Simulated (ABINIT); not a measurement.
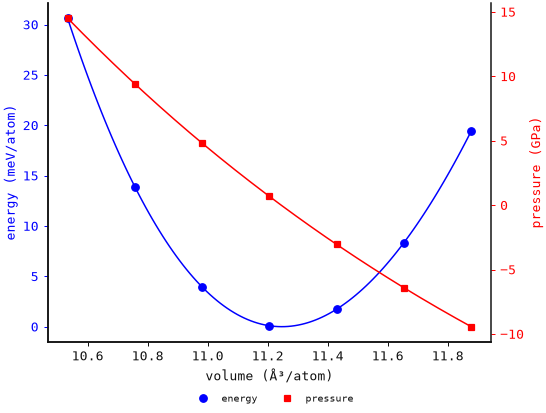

The plot gives the computed energy and pressure against volume for AlCo, space group Pm-3m (No. 221).

Structure:
```yaml
crystal:
  lattice:
    - [2.81940, 0.00000, 0.00000]
    - [0.00000, 2.81940, 0.00000]
    - [0.00000, 0.00000, 2.81940]
  atoms:
    - { symbol: Co, position: [0.50000, 0.50000, 0.50000] }
    - { symbol: Al, position: [0.00000, 0.00000, 0.00000] }
```

Calculation (ABINIT 10.8.3): plane-wave DFT, collinear spins; energies at scaled volumes of the given cell, shape and fractions fixed, counted from the fit's minimum, third-order Birch-Murnaghan fit. Level: PBEsol, collinear spin.

```tsv
setting	value
k mesh	9×9×9
occupations	Fermi–Dirac
smearing width	0.05 eV
potentials	PseudoDojo NC SR PBEsol v0.4.1 standard
wave cutoff	1306 eV
```

> Give the fitted equation-of-state parameters.

A third-order Birch–Murnaghan fit gives V0 = 11.25 Å³/atom, B0 = 193 GPa and B′ = 4.2.

> Read off the course of the pressure.

It falls from 14.51 GPa at volume 10.53 Å³/atom to −9.43 GPa at 11.88 Å³/atom, and changes sign near 11.25 Å³/atom.

Note: pressures at fixed basis lie under the slope of the energies.

The computed values:

| volume (Å³/atom) | energy (meV/atom) | pressure (GPa) |
| --- | --- | --- |
| 10.53 | 30.63 | 14.51 |
| 10.76 | 13.90 | 9.41 |
| 10.98 | 3.95 | 4.81 |
| 11.21 | 0.09 | 0.68 |
| 11.43 | 1.74 | −3.05 |
| 11.65 | 8.34 | −6.41 |
| 11.88 | 19.40 | −9.43 |

Timing: the PBEsol equation of state behind this (2 atoms in its input) took 4.1 min of wall time on 4 MPI ranks of Intel Xeon Platinum 8175M (Skylake/Cascade Lake). Launch command: `mpirun --bind-to none -np 4 abinit run.abi > log 2>&1`. The host was shared with other jobs.
